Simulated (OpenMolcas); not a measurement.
# Cr³⁺: multiconfigurational calculation

Cr³⁺, among 6 point charges of −2.2 e at 1.75 Å, tetragonal octahedron (D4h), axial distortion 1.15, whose field is part of the energies. Computed at this level: state-averaged SS-CASPT2, IPEA shift 0.25, imaginary shift 0.1 hartree, closed shells 3s 3p correlated, active space 3 electrons in the shell 3d, basis ANO-RCC-VDZP, DKH2 scalar Hamiltonian, spin-orbit coupling by RASSI with atomic mean-field integrals (OpenMolcas).

### The input
```
&GATEWAY
Coord
1

Cr 0.0 0.0 0.0
Basis=ANO-RCC-VDZP
Group=XYZ
NoMove
AngMom=0.0 0.0 0.0
AMFI
XField
3 Angstrom 0
1.750000 0.000000 0.000000 -2.200000
0.000000 1.750000 0.000000 -2.200000
0.000000 0.000000 2.012500 -2.200000
&SEWARD
&RASSCF
FileOrb=start.orb
Symmetry=1
Spin=4
nActEl=3 0 0
Inactive=3 6
Ras2=5 0
CIRoot=10 10 1
SDav=10
CIMx=300
Iter=120 100
PrWF=0.3
OrbListing=Nothing
MaxOrb=0
>>> COPY $Project.JobIph JOB001
&RASSCF
FileOrb=start.orb
Symmetry=1
Spin=2
nActEl=3 0 0
Inactive=3 6
Ras2=5 0
CIRoot=40 40 1
SDav=40
CIMx=300
Iter=120 100
PrWF=0.3
OrbListing=Nothing
MaxOrb=0
>>> COPY $Project.JobIph JOB002
&RASSI
NrOfJobIphs=2 10 40
1 2 3 4 5 6 7 8 9 10
1 2 3 4 5 6 7 8 9 10 11 12 13 14 15 16 17 18 19 20 21 22 23 24 25 26 27
28 29 30 31 32 33 34 35 36 37 38 39 40
IphNames
JOB001
JOB002
EJob
SpinOrbit
DIPRint=1.0
SOCoupling=1000.0
Subsets=2
Property=9
'ANGMOM' 1 'ANGMOM' 2 'ANGMOM' 3 'MLTPL  1' 1 'MLTPL  1' 2 'MLTPL  1' 3
'AMFI' 1 'AMFI' 2 'AMFI' 3
SOProperty=3
'ANGMOM' 1 'ANGMOM' 2 'ANGMOM' 3
>>> COPY JOB001 $Project.JobIph
&CASPT2
Multistate=10 1 2 3 4 5 6 7 8 9 10
NoMult
Frozen=2 3
IPEA=0.25
Imaginary=0.1
MaxIter=60
WThr=0.0 0.3 0.05
PrWF=0.5
NoMix
>>> COPY JOB002 $Project.JobIph
&CASPT2
Multistate=40 1 2 3 4 5 6 7 8 9 10 11 12 13 14 15 16 17 18 19 20 21 22
23 24 25 26 27 28 29 30 31 32 33 34 35 36 37 38 39 40
NoMult
Frozen=2 3
IPEA=0.25
Imaginary=0.1
MaxIter=60
WThr=0.0 0.3 0.05
PrWF=0.5
NoMix
```

The file start.orb holds starting orbitals from an earlier step. A driver script formed the levels outside the program, from RASSI's spin-orbit matrix and the CASPT2 energies (for multi-state variants, the effective Hamiltonian), averaged over the components of each term or state. The log and the time are those of the CASPT2 step.

Launched with:
```bash
OMP_NUM_THREADS=1 MOLCAS_MEM=1689 MOLCAS_PROJECT=a pymolcas a.inp > a.log  # once for each step of the input, in one work folder
```

### Log (extracts)
```
--- CASPT2 ---
Orbital specifications:
      -----------------------

      Symmetry species                           1   2
                                                ag  au
      Frozen orbitals                            2   3
      Inactive orbitals                          1   3
      Active orbitals                            5   0
      Secondary orbitals                         7  13
      Deleted orbitals                           0   0
      Number of basis functions                 15  19
Type of calculation                        SS-CASPT2
      Fock operator                              state-specific
      IPEA shift                                 0.25
      Real shift                                 0.00
      Imaginary shift                            0.10
      The input orbitals will be transformed to quasi-canonical
Reference energy:       -1059.2722564871
      E2 (Non-variational):      -0.2620019425
      Shift correction:          -0.0000937893
      E2 (Variational):          -0.2620957318
      Total energy:           -1059.5343522189
      Residual norm:              0.0000004504
      Reference weight:           0.95684
      Contributions to the CASPT2 correlation energy
      Active & Virtual Only:         -0.0188934068
      One Inactive Excited:          -0.1130073620
      Two Inactive Excited:          -0.1301011738
Reference energy:       -1059.2422519046
      E2 (Non-variational):      -0.2595889560
      Shift correction:          -0.0001262007
      E2 (Variational):          -0.2597151566
      Total energy:           -1059.5019670612
      Residual norm:              0.0000001417
      Reference weight:           0.95732
      Contributions to the CASPT2 correlation energy
      Active & Virtual Only:         -0.0176070003
      One Inactive Excited:          -0.1123835053
      Two Inactive Excited:          -0.1295984504
::    CASPT2 Root  1     Total energy:  -1059.53435222
::    CASPT2 Root  2     Total energy:  -1059.50196706
::    CASPT2 Root  3     Total energy:  -1059.50196707
::    CASPT2 Root  4     Total energy:  -1059.48722627
::    CASPT2 Root  5     Total energy:  -1059.48772442
::    CASPT2 Root  6     Total energy:  -1059.46423441
::    CASPT2 Root  7     Total energy:  -1059.46423440
::    CASPT2 Root  8     Total energy:  -1059.41830589
::    CASPT2 Root  9     Total energy:  -1059.40912984
::    CASPT2 Root 10     Total energy:  -1059.40912985
--- CASPT2 ---
Orbital specifications:
      -----------------------

      Symmetry species                           1   2
                                                ag  au
      Frozen orbitals                            2   3
      Inactive orbitals                          1   3
      Active orbitals                            5   0
      Secondary orbitals                         7  13
      Deleted orbitals                           0   0
      Number of basis functions                 15  19
Type of calculation                        SS-CASPT2
      Fock operator                              state-specific
      IPEA shift                                 0.25
      Real shift                                 0.00
      Imaginary shift                            0.10
      The input orbitals will be transformed to quasi-canonical
Reference energy:       -1059.1861233907
      E2 (Non-variational):      -0.2744986826
      Shift correction:          -0.0002225218
      E2 (Variational):          -0.2747212044
      Total energy:           -1059.4608445951
      Residual norm:              0.0000005072
      Reference weight:           0.95133
      Contributions to the CASPT2 correlation energy
      Active & Virtual Only:         -0.0247116391
      One Inactive Excited:          -0.1171857219
      Two Inactive Excited:          -0.1326013216
Reference energy:       -1059.1847779331
      E2 (Non-variational):      -0.2712116974
      Shift correction:          -0.0001097455
      E2 (Variational):          -0.2713214429
      Total energy:           -1059.4560993760
      Residual norm:              0.0000008474
      Reference weight:           0.95414
      Contributions to the CASPT2 correlation energy
      Active & Virtual Only:         -0.0232884738
      One Inactive Excited:          -0.1154794319
      Two Inactive Excited:          -0.1324437918
::    CASPT2 Root  1     Total energy:  -1059.46084460
::    CASPT2 Root  2     Total energy:  -1059.45609938
::    CASPT2 Root  3     Total energy:  -1059.45609939
::    CASPT2 Root  4     Total energy:  -1059.45546435
::    CASPT2 Root  5     Total energy:  -1059.45178690
::    CASPT2 Root  6     Total energy:  -1059.43856874
::    CASPT2 Root  7     Total energy:  -1059.43295470
::    CASPT2 Root  8     Total energy:  -1059.42655242
::    CASPT2 Root  9     Total energy:  -1059.42655243
::    CASPT2 Root 10     Total energy:  -1059.42665819
::    CASPT2 Root 11     Total energy:  -1059.42665820
::    CASPT2 Root 12     Total energy:  -1059.41732584
::    CASPT2 Root 13     Total energy:  -1059.41557525
::    CASPT2 Root 14     Total energy:  -1059.41873490
::    CASPT2 Root 15     Total energy:  -1059.40792769
::    CASPT2 Root 16     Total energy:  -1059.40792769
::    CASPT2 Root 17     Total energy:  -1059.39924329
::    CASPT2 Root 18     Total energy:  -1059.39662020
::    CASPT2 Root 19     Total energy:  -1059.38751657
::    CASPT2 Root 20     Total energy:  -1059.37970373
::    CASPT2 Root 21     Total energy:  -1059.37970373
::    CASPT2 Root 22     Total energy:  -1059.37359712
::    CASPT2 Root 23     Total energy:  -1059.37359712
::    CASPT2 Root 24     Total energy:  -1059.34792687
::    CASPT2 Root 25     Total energy:  -1059.34755122
::    CASPT2 Root 26     Total energy:  -1059.34527155
::    CASPT2 Root 27     Total energy:  -1059.34527154
::    CASPT2 Root 28     Total energy:  -1059.34970403
::    CASPT2 Root 29     Total energy:  -1059.32979368
::    CASPT2 Root 30     Total energy:  -1059.33457157
```

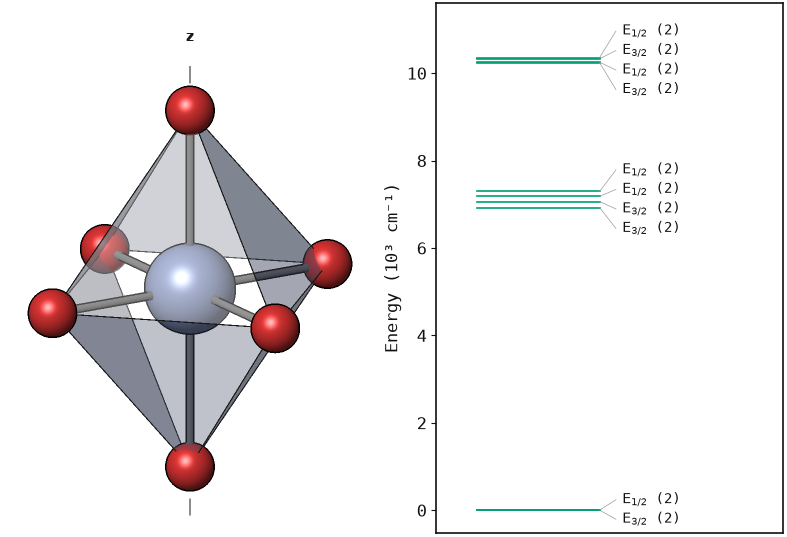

Fig. 1: Cr³⁺ (3d³) among 6 point charges of −2.2 e at 1.75 Å, arranged as: tetragonal octahedron (D4h), axial distortion 1.15, with its levels. Labels give the representation in O, Td, D4 or D3 as the site allows (double group for half-integer spin) where it could be assigned and, in brackets, the degeneracy; spin-free states, where drawn, share the zero of the spin-orbit levels. The ground level is E₃/₂, a Kramers doublet, 100 % from states of spin multiplicity 4. Its principal g values are 1.92, 3.79 and 3.79, easy-plane. The next level lies at 2.7 cm⁻¹ (E₁/₂).

### Results in brief

```tsv
quantity	value
outcome	converged
energy of the lowest spin-free term	−1059.53435 hartree
energy of the lowest spin-orbit level	−1059.53448 hartree
CASPT2 correlation energy	−0.2621 hartree
largest spread among components of a term	0.0 cm⁻¹
lowest reference weight	0.947
hardware	1 thread of Arm Neoverse V2, 24 GiB of memory available, shared host
wall time	3 s
```

### Remarks

Caveats: point charges lack covalency, field too small at true ligand charges.
